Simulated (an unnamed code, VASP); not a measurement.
# CsH in two plane-wave programs

Aim: how closely do two programs agree when they are given the same cell, functional and k mesh?

Program: the unnamed code. Level of theory: plane waves, with VASP 6.6.1 beside it; single point at PBEsol. Results are calculated unless marked as measured.

The database entry behind the starting cell differs from later determinations by our own check (0.1 to 0.3 % short, probably kX units), so it need not match the best structure at ambient conditions.

### Step 1. The starting structure

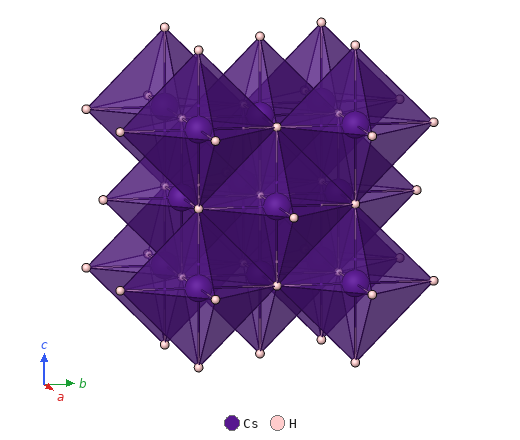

Start, viewed slightly off an axis; caesium purple, hydrogen pink. This picture shows the conventional cell, with its axes. Some periodic images of atoms are drawn too.

Coordinates:

```cif
data_structure
_symmetry_space_group_name_H-M 'Fm-3m'
_symmetry_Int_Tables_number 225
_cell_length_a 6.3760
_cell_length_b 6.3760
_cell_length_c 6.3760
_cell_angle_alpha 90.000
_cell_angle_beta 90.000
_cell_angle_gamma 90.000
_cell_volume 259.21
loop_
_atom_site_label
_atom_site_type_symbol
_atom_site_symmetry_multiplicity
_atom_site_Wyckoff_symbol
_atom_site_fract_x
_atom_site_fract_y
_atom_site_fract_z
_atom_site_occupancy
Cs1 Cs 4 a 0.00000 0.00000 0.00000 1
H1 H 4 b 0.50000 0.00000 0.00000 1
```

### Step 2. VASP: single point, PBEsol

With cell and atoms fixed, the geometry can't cause a difference; cores, projectors, grids and the points listed under the comparison can.

Lines of VASP's logs that name or quote its potential files are left out.

Contents of INCAR:

```
SYSTEM = CsH
PREC = Accurate
ENCUT = 400
EDIFF = 1E-05
NELM = 100
ISMEAR = 0
SIGMA = 0.05
LREAL = .FALSE.
ALGO = Normal
GGA = PS
NBANDS = 11
LORBIT = 11
LWAVE = .FALSE.
LCHARG = .FALSE.
KPAR = 4
```

Contents of POSCAR:

```
CsH
1.0
    0.0000000000      3.1880000000      3.1880000000
    3.1880000000      0.0000000000      3.1880000000
    3.1880000000      3.1880000000      0.0000000000
Cs H
1 1
Direct
    0.0000000000      0.0000000000      0.0000000000
    0.5000000000      0.5000000000      0.5000000000
```

Contents of KPOINTS:

```
Automatic mesh
0
Gamma
6 6 6
0 0 0
```

Potentials, in the order of the species: Cs_sv and H (PBE family, release 64).

Run with:

```bash
mpirun -np 4 vasp_std
```

Numbers of over 12 decimals in the logs are rounded to 6 here.

What it wrote:

```text
[banner, memory and clock lines left out]
running    4 mpi-ranks, on    1 nodes
 distrk:  each k-point on    1 cores,    4 groups
 distr:  one band on    1 cores,    1 groups

 POSCAR found type information on POSCAR CsH
 POSCAR found :  2 types and       2 ions
|                                                                             |
|               ----> ADVICE to this user running VASP <----                  |
|                                                                             |
|     You enforced a specific xc type in the INCAR file but a different       |
|     [... a line on the potential file left out ...]
|     I HOPE YOU KNOW WHAT YOU ARE DOING!                                     |
|                                                                             |

 LDA part: xc-table for (Slater+PW92), standard interpolation
 POSCAR, INCAR and KPOINTS ok, starting setup
 FFT: planning ... GRIDC
 FFT: planning ... GRID_SOFT
 FFT: planning ... GRID
 WAVECAR not read
 entering main loop
       N       E                     dE             d eps       ncg     rms          rms(c)
DAV:   1     0.399493871770E+02    0.39949E+02   -0.36328E+03   352   0.618E+02
DAV:   2    -0.215737896995E+01   -0.42107E+02   -0.40339E+02   438   0.109E+02
DAV:   3    -0.528661673745E+01   -0.31292E+01   -0.31233E+01   427   0.333E+01
DAV:   4    -0.531367419311E+01   -0.27057E-01   -0.27055E-01   399   0.347E+00
DAV:   5    -0.531378690347E+01   -0.11271E-03   -0.11271E-03   445   0.234E-01    0.342E+00
DAV:   6    -0.469224820131E+01    0.62154E+00   -0.48941E-01   396   0.291E+00    0.143E+00
DAV:   7    -0.456692265821E+01    0.12533E+00   -0.54195E-01   382   0.269E+00    0.620E-01
DAV:   8    -0.458939347473E+01   -0.22471E-01   -0.64360E-02   364   0.112E+00    0.371E-01
DAV:   9    -0.458253583366E+01    0.68576E-02   -0.12996E-02   405   0.517E-01    0.395E-02
DAV:  10    -0.458286296818E+01   -0.32713E-03   -0.30513E-03   378   0.194E-01    0.351E-02
DAV:  11    -0.458294556728E+01   -0.82599E-04   -0.33443E-04   382   0.794E-02    0.243E-02
DAV:  12    -0.458292424312E+01    0.21324E-04   -0.69450E-05   419   0.386E-02    0.214E-03
DAV:  13    -0.458292540263E+01   -0.11595E-05   -0.78605E-06   334   0.114E-02
   1 F= -.45829254E+01 E0= -.45829254E+01  d E =-.449591E-17
```

Parts of OUTCAR (step 2):

```text
ion  position               nearest neighbor table
   1  0.000  0.000  0.000-
   2  0.500  0.500  0.500-

  LATTYP: Found a face centered cubic cell.
 ALAT       =     6.3760000000

 Subroutine GETGRP returns: Found 48 space group operations
 (whereof 48 operations were pure point group operations)

The static configuration has the point symmetry O_h .

 Found     16 irreducible k-points:

   k-points           NKPTS =     16   k-points in BZ     NKDIM =     16   number of bands    NBANDS=     11

   dimension x,y,z NGX =    30 NGY =   30 NGZ =   30
   dimension x,y,z NGXF=    60 NGYF=   60 NGZF=   60

   ENCUT  =  400.0 eV  29.40 Ry    5.42 a.u.   7.35  7.35  7.35*2*pi/ulx,y,z

   NELECT =      10.0000    total number of electrons

 k-points in reciprocal lattice and weights: Automatic mesh
   0.00000000  0.00000000  0.00000000       0.005
   0.16666667  0.00000000  0.00000000       0.037
   0.33333333  0.00000000  0.00000000       0.037
   0.50000000  0.00000000  0.00000000       0.019
   0.16666667  0.16666667  0.00000000       0.028
   0.33333333  0.16666667  0.00000000       0.111
   0.50000000  0.16666667  0.00000000       0.111
  -0.33333333  0.16666667  0.00000000       0.111
  -0.16666667  0.16666667  0.00000000       0.056
[...]
-0.33333333  0.33333333  0.16666667       0.111
  -0.33333333  0.50000000  0.16666667       0.056

 average (electrostatic) potential at core
       1 -50.7626       2 -32.5415

 E-fermi :   0.3479

 k-point     1 :       0.0000    0.0000    0.0000
  band No.  band energies     occupation
      1     -21.3955      2.00000
      2      -7.8363      2.00000
      3      -7.8363      2.00000
      4      -7.8363      2.00000
      5      -1.7281      2.00000
      6       5.1858      0.00000
      7       5.1858      0.00000
      8       5.1858      0.00000
      9       5.8634      0.00000
     10       6.9594      0.00000
    ...

 k-point     2 :       0.1667    0.0000    0.0000
  band No.  band energies     occupation
      1     -21.3761      2.00000
      2      -8.0753      2.00000
      3      -7.8602      2.00000
      4      -7.8602      2.00000
      5      -1.3130      2.00000
      6       4.3248      0.00000
      7       5.3315      0.00000
      8       5.3315      0.00000
      9       5.7015      0.00000
     10       6.5473      0.00000
    ...

 k-point     3 :       0.3333    0.0000    0.0000
  band No.  band energies     occupation
      1     -21.3370      2.00000
      2      -8.4957      2.00000
      3      -7.9072      2.00000
      4      -7.9072      2.00000
      5      -0.4579      2.00000
      6       2.8978      0.00000
      7       4.9754      0.00000
      8       4.9754      0.00000
      9       6.3087      0.00000
     10       7.2848      0.00000
    ...

  Total       -0.2389951     -0.2389951     -0.2389951      0.0000000      0.0000000     -0.0000000
  in kB       -5.9090081     -5.9090081     -5.9090081      0.0000000      0.0000000     -0.0000000
  external PRESSURE =      -5.9090081 kB  Pullay stress =       0.0000000 kB

  energy-cutoff  :      400.00
  volume of cell :       64.80
      direct lattice vectors                 reciprocal lattice vectors
     0.000000000  3.188000000  3.188000000    -0.156838143  0.156838143  0.156838143
     3.188000000  0.000000000  3.188000000     0.156838143 -0.156838143  0.156838143
     3.188000000  3.188000000  0.000000000     0.156838143  0.156838143 -0.156838143

 POSITION                                       TOTAL-FORCE (eV/Angst)
 -----------------------------------------------------------------------------------
      0.00000      0.00000      0.00000        -0.000000      0.000000      0.000000
      3.18800      3.18800      3.18800         0.000000     -0.000000     -0.000000
 -----------------------------------------------------------------------------------
    total drift:                               -0.000000      0.000000      0.000000

  FREE ENERGIE OF THE ION-ELECTRON SYSTEM (eV)
  ---------------------------------------------------
  free  energy   TOTEN  =        -4.5829254026 eV

  energy  without entropy=       -4.5829254026  energy(sigma->0) =       -4.58292540

 total charge
# of ion       s       p       d       tot
------------------------------------------
    1        1.857   4.683   0.035   6.575
    2        0.474   0.000   0.000   0.474
--------------------------------------------------
tot          2.331   4.683   0.035   7.050

[... 3 further parts left out ...]
```

The run ends at a pressure of -0.59 GPa.

### Step 3. The unnamed code: single point, PBEsol

The unnamed code runs on its default PAW (the set named soft_2) files.

The same cell, functional, mesh and smearing now go to the unnamed code, which takes its cutoff from its data sets.

Contents of input.yaml:

```yaml
crystal:
  lattice:
    - [0.0, 3.188, 3.188]
    - [3.188, 0.0, 3.188]
    - [3.188, 3.188, 0.0]
  atoms:
    - { symbol: Cs, position: [0.0, 0.0, 0.0] }
    - { symbol: H, position: [0.5, 0.5, 0.5] }
hamiltonian:
  xc: pbesol
  pseudopotentials: { kind: paw }
kpoints:
  mp_grid: { grid: [6, 6, 6] }
scf:
  occupations: { method: gaussian, width: 0.05 }
  n_extra_bands: 4
output:
  forces: true
  stress: true
  eigenvalues: true
```

Run with:

```bash
dft run input.yaml --threads 2 --pin off --max-ram 4608MiB --backend cpu --events-out ev --progress --plain --runs-dir out
```

What it wrote:

```text
scf.n_extra_bands = 4 over 5 filled bands (N_el = 10.0): the run solves 9 bands
Engine: dft, x86_64-unknown-linux-gnu
Pseudopotentials: kind: paw
Pseudopotential: Cs, paw, valence charge 9, recommended cutoff 420 eV (normal), Cs.paw
Pseudopotential: H, paw, valence charge 1, recommended cutoff 420 eV (normal), H.paw
Functional definition: PBEsol
  exchange = pbesol_x
  correlation = pbesol_c
Crystal: 2 atoms, lattice volume = 64.801 Å³
Basis set: ecut = 420 eV, 1243 PW (Γ), exchange–correlation on 64×64×64 points (8 copies of the dense FFT grid, shifted against one another)
Bands: 9, of which v1, the nominal top of the filled ones, is band 5 counted from 1 (4 counted from 0)
Symmetry: 48 space group operations
Space group: Fm-3m (ITA 225), of the structure as read, at distance tolerance 4.0e-5 Å
k-points: 16 of 216
Non-local potential: Cs, projectors of the file, l = 0: 3, l = 1: 2, l = 2: 2, l = 3: 2
Non-local potential: H, projectors of the file, l = 0: 2, l = 1: 1
PAW form: soft (Blöchl's): semilocal exchange-correlation on the pseudo side does not see the compensation charge
PAW frozen core: Cs, regenerated for the run's functional, and the local potential with it (the file was generated under x = pbe(κ = 0.804, μ = 0.219515), c = pbe(β = 0.066725))
PAW one-centre angular grid: Cs, 194 points (default); XC on 64 Gauss nodes
PAW one-centre angular grid: H, 110 points (default); XC on 64 Gauss nodes
Initial density: superposition of atomic densities (neutral atoms: chi_scale 0, normalization atom), corrected by the library's trained network
Initial wavefunctions: pseudopotential atomic-orbital guess
Functional: x = pbesol(κ = 0.804, μ = 0.123457), c = pbesol(β = 0.046)
SCF iter   1: F=—  HF=-5601.797598 eV  |F-HF|=—  |Δ(HF+E_count)|=         —  Δρ=4.34e-3  dr2=1.27e-2  ethr=1.77e-3  ⟨swp⟩=6.2  Hψ=1207  notcnv=0
preconditioner: auto → none  [insulator: Δε(μ)=2.025 eV  Ē_g=11.354 eV  σ=0.050 eV  W_gap=1.00  n_scr=14 (ndim 8)  ℏωp=13.0 eV  f_vac=0.018  D(μ)=0.00/eV (n_scr^D=0)  ε∞_Penn≈2.3]
SCF iter   2: F=—  HF=-5601.793539 eV  |F-HF|=—  |Δ(HF+E_count)|=   4.06e-3  Δρ=9.09e-4  dr2=4.63e-4  ethr=1.27e-4  ⟨swp⟩=1.9  Hψ=302  notcnv=0
SCF iter   3: F=—  HF=-5601.793481 eV  |F-HF|=—  |Δ(HF+E_count)|=   5.78e-5  Δρ=1.97e-4  dr2=1.79e-5  ethr=4.63e-6  ⟨swp⟩=1.9  Hψ=159  notcnv=0
SCF iter   4: F=—  HF=-5601.793487 eV  |F-HF|=—  |Δ(HF+E_count)|=   5.94e-6  Δρ=4.84e-5  dr2=8.05e-7  ethr=1.79e-7  ⟨swp⟩=2.1  Hψ=221  notcnv=0
iter 5 did not close the SCF: its close was put off for the readings that it lacked (scf_convergence_deferred on its scf_iter line)
SCF iter   5: F=-5601.793487 eV  HF=-5601.793487 eV  |F-HF|=1.32e-8  |Δ(HF+E_count)|=   4.22e-7  Δρ=6.38e-6  dr2=1.98e-8  ethr=8.05e-9  ⟨swp⟩=2.7  Hψ=222  notcnv=0
SCF iter   6: F=-5601.793487 eV  HF=-5601.793487 eV  |F-HF|=3.50e-10  |Δ(HF+E_count)|=   7.48e-9  Δρ=6.49e-7  dr2=2.36e-10  ethr=1.98e-10  ⟨swp⟩=2.2  Hψ=502  notcnv=0
SCF 1 converged in 6 iterations: F = -5601.793487 eV  dr2 = 2.36e-10
  greatest PAW one-centre occupation: 0.927 electrons in one spin orbital (limit 2), on the Cs atom at site 0 (counted from 0), in its partial waves of l = 0
SCF converged after 6 iterations
Free energy (F): -5601.793487 eV
Harris-Foulkes:  -5601.793487 eV  (|F-HF|=3.50e-10)
Internal energy: -5601.793487 eV  (E = F + TS)
E sigma→0 (E₀):  -5601.793487 eV
Fermi energy:    4.305877 eV
--- Per-component energies (eV) ---
  E_band       = -61.114302
  E_kinetic    = 154.916297
  E_local      = -265.802114  (includes V_loc(G=0)·N_el)
  E_nonlocal   = 32.392129
  E_hartree    = 88.541290
  E_xc         = -181.415954
  E_vxc        = -137.490224  (∫ρ·V_xc dr)
  E_paw        = -4983.883518  (= ΣΔE_a)
  E_vpaw       = -22.212079  (= ΣTr[D̂ρ^β])
  E_aug_tail   = -0.001048  (compensation charges beyond the density's cutoff)
  E_ewald      = -446.684729
  E_core_change = 0.144160  (= ΣΔE_core)
  E_smearing   = -0.000000  (= −TS)
  E_closure    = -0.000000  (closes the sum)
  Σ components = -5601.793487   (vs F -5601.793487, Δ=0.00e0)
--- Forces (eV/Å), atoms counted from 1 ---
  atom   1  Cs    -0.00000000     0.00000000    -0.00000000
  atom   2  H      0.00000000    -0.00000000    -0.00000000
  max |Σ_I F_I| component: 1.38e-30 eV/Å
--- Stress (GPa, compression-positive) ---
       -0.522660       0.000000       0.000000
        0.000000      -0.522660       0.000000
       -0.000000       0.000000      -0.522660
  P = ⅓ Tr σ = -0.5227 GPa (-5.227 kbar)
--- Band table (eV; the first three rows and the last of 16) ---
  k-point 0: bands = ["-18.2119", "-4.6491", "-4.6491", "-4.6491", "1.4557", "8.3717", "8.3717", "8.3717", "9.0464"]
  k-point 1: bands = ["-18.1926", "-4.8882", "-4.6731", "-4.6731", "1.8692", "7.4919", "8.5090", "8.5090", "8.8395"]
  k-point 2: bands = ["-18.1535", "-5.3086", "-4.7202", "-4.7202", "2.7191", "6.0755", "8.1550", "8.1550", "9.3934"]
  k-point 15: bands = ["-18.1086", "-5.2668", "-5.0434", "-4.9577", "2.3762", "6.7782", "7.9357", "8.7304", "11.4836"]
```

Run time: 0.61 s. Hardware: 2 threads of AMD EPYC 7B13 (Zen 3), shared host; peak memory 0.36 GiB.

The run ends at a pressure of -0.52 GPa.

### Step 4. Differences

Known differences besides the PAW data sets themselves: the cutoff is 420 eV in the unnamed code and 400 eV in VASP; the unnamed code makes its cores anew for this functional, VASP keeps those of its PBE data sets; VASP leaves aspherical gradient terms in its spheres out (LASPH is not set), the unnamed code keeps them. Total energies have different zeros and are not compared.

The two programs side by side:

| quantity | unnamed code | VASP | difference |
| --- | --- | --- | --- |
| pressure (GPa) | -0.52 | -0.59 | +0.07 |
| gap on the k mesh (eV) | 2.146 | 2.126 | +0.020 |

The unnamed code's pressure holds a Pulay correction of 0.02 GPa; VASP's holds none.

### Step 5. What came out

```
difference in gap on the k mesh (single point, PBEsol) : 0.020 eV
```

The difference in gap on the k mesh is 0.020 eV (single point, PBEsol), within the 0.08 eV picked in this series as the mark of a large difference. Differences of this kind measure data sets and numerical settings, not the functional's error against experiment.

[Lines on the potential files, build, host, timing and source positions are cut from VASP's logs without a mark.]

[Logs are printed without paths, hosts, clocks, repeated set-up lines and the standing remarks that a program may print on its own settings, such as how far it seeks lower states.]

[Hosts, paths, dates, database ids (printed as entryN), source tags and the programs' standing remarks are cut or masked in the printed files.]
